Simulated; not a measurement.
# A point defect in Al2O3: what the electrons do

Supercell: a = 7.43 Å, b = 7.43 Å, c = 10.76 Å, α = 105.86°, β = 108.15°, γ = 98.80°.

These are results of DFT PBE, scalar-relativistic, plane waves, PAW, not measurements.

Core electrons are frozen (PAW), so the maps are meaningful between the atoms, not at the nuclei.

### 1. The defect

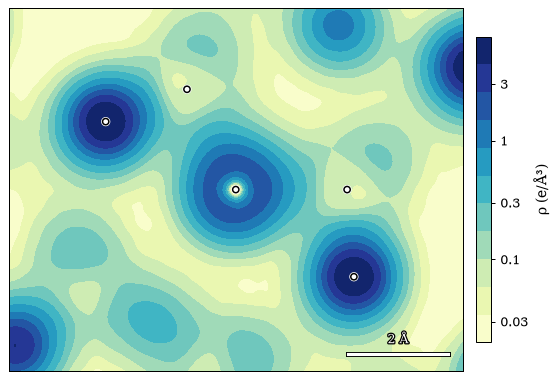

A point defect in Al2O3, in a 40-site supercell (relaxed): valence pseudo-density, on a plane through the defect site (centre) and two of its neighbours; periodic copies of the defect may show near the edges. Circles mark nuclei.

Host space group Cmc2_1; k mesh 2×2×2, Gaussian smearing of 0.05 eV; spin-polarised. The host cell comes from a database of computed structures, not from a measurement. Periodic copies of the defect are only 7.4 Å apart, so its states may overlap. The defect started at one place with small seeded moments; other sites and spin states weren't tried.

**Which defect is it: an aluminium vacancy, an oxygen vacancy or Cl on an oxygen site?**

Cl on an oxygen site: the site holds an atom whose density differs from that of its host twins. Counted by group (filled d shells left out), the cell holds 1 valence electron more than the perfect one, and no moment. The electron count is odd, yet no moment remains: both spins share partly filled bands (by smearing, or filled at some k-points only), which isn't shown to be the ground state.

### 2. States near the Fermi level

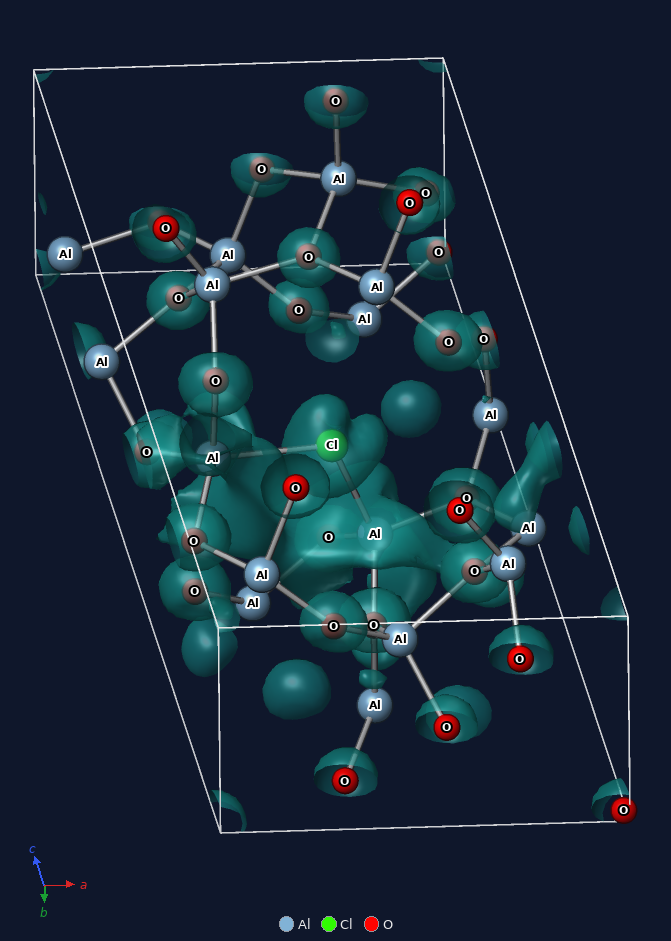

Cl on an oxygen site in Al2O3 (40-site supercell, relaxed). Density of the Kohn–Sham states between −0.25 and +0.25 eV from the Fermi level, scaled to one electron: teal surface at 0.004 1/Å³, in the supercell (defect at the centre) seen at an oblique angle.

**Describe this state.**

The summed density of these states is spread over much of the cell: about 20 % lies on the five atoms within 3.0 Å of the site, out of 40.
Shares are sums over atomic cells sized by the Bader volumes.
Projected on a minimal set of atomic orbitals, a measure other than the cells, its character is Al 3s (35 %), Al 3p (30 %) and O 2s (25 %).
The window holds 2.0 one-electron states a cell.
The perfect supercell's gap on this k mesh is 4.4 eV (semilocal functionals narrow gaps, and a coarse mesh can miss the band edges).
The defect cell has no gap at its Fermi level, and these states belong to a host band.

### 3. Changing the charge

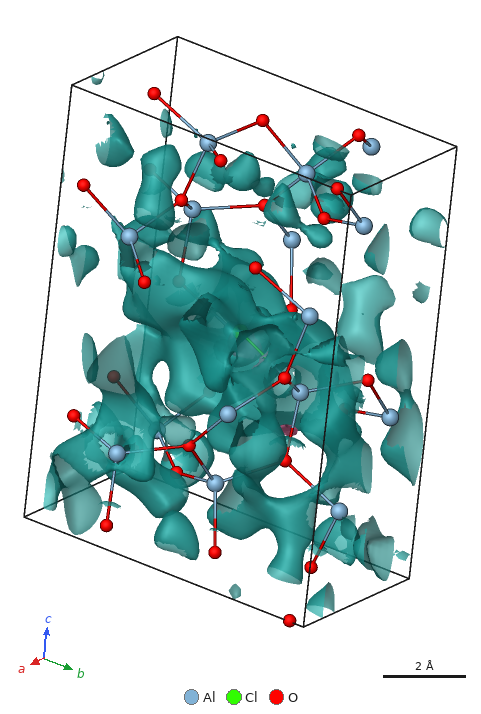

Cl on an oxygen site in Al2O3 (40-site supercell, charge +1 at the neutral defect's positions). Change of density from the neutral defect, for each electron removed, positive where density is lost: teal surfaces at +0.003 and pink ones at −0.003 1/Å³, in the supercell (defect at the centre) seen slightly off an axis (the regions close to the nuclei are left out). Cores are masked to 0.8 Å (Al), 0.7 Å (Cl) and 0.6 Å (O).

Host space group Cmc2_1; k mesh 2×2×2, Gaussian smearing of 0.05 eV; spin-polarised; the charge is compensated by a uniform background, with no correction for the cell's size. The Cl atom has relaxed 0.7 Å away from where it was put; distances are from its end position. The host cell comes from a database of computed structures, not from a measurement. Periodic copies of the defect are only 7.4 Å apart, so its states may overlap. The defect started at one place with small seeded moments; other sites and spin states weren't tried.

**Does the defect hold the charge?**

The map is the change of the whole density, so it holds the host's screening as well as the carrier: under 10 % of it stands above the even share that like atoms far from the site hold, and about 20 % lies on the five atoms within 3.0 Å of the site, out of 40. The largest shares are on the Cl atom at the site (10 %) and one O atom 4.0 Å from the site (under 10 %).
Shares are sums over atomic cells sized by the Bader volumes.
Neither charge state keeps a moment in this calculation; in the one with an odd electron count both spins share partly filled bands, which isn't shown to be the ground state.
The neutral cell has no gap at its Fermi level: its highest electrons sit in a partly filled band, so moments needn't be whole; PBE's narrow gaps, its spreading of carriers and the small cell can add to this.

Timing: 5 timed runs behind this (inputs of 40 atoms) took 5.2 s to 2.6 min of wall time each (median 2.1 min), on 4 threads of Arm Neoverse V2. Launch command: `dft run input.yaml --threads 4 --pin off --max-ram 10240MiB --backend cpu --events-out ev --progress --plain --runs-dir out`. The machines were shared, so the times are rough. The program was a development build.
